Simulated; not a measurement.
# Band structure of ZnO

A slab with the composition ZnO, 9.2 Å thick, a = 3.197 Å and b = 5.122 Å in the plane. The bands below were taken from an LDA calculation by the program (a plane-wave cutoff of 420 eV and 10 × 6 × 1 k-points). Dots are the computed points. Zero is the top of the valence band.

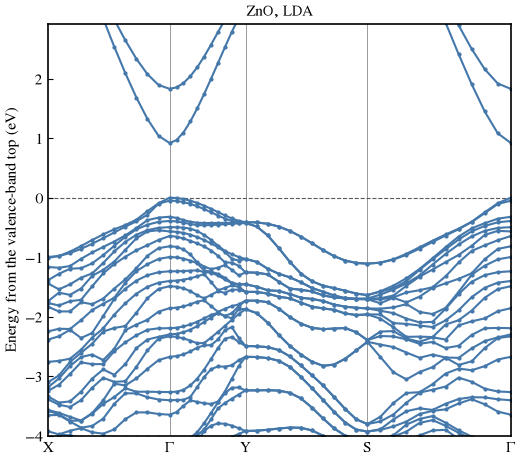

**Where on the path is the highest filled state?** At Γ.

**Where does the lowest empty state lie?** At Γ.

**Is the gap on this path direct, and how large is it?** Direct, 0.92 eV.

LDA as a rule gives too small a gap, so the measured one is probably larger.

Measured cost: 49 s on 4 threads of Intel Xeon Platinum 8488C (Sapphire Rapids), shared host (SCF, fields at the nuclei and bands, LDA, ZnO, 16 atoms, k-mesh 10×6×1, cutoff 420 eV).
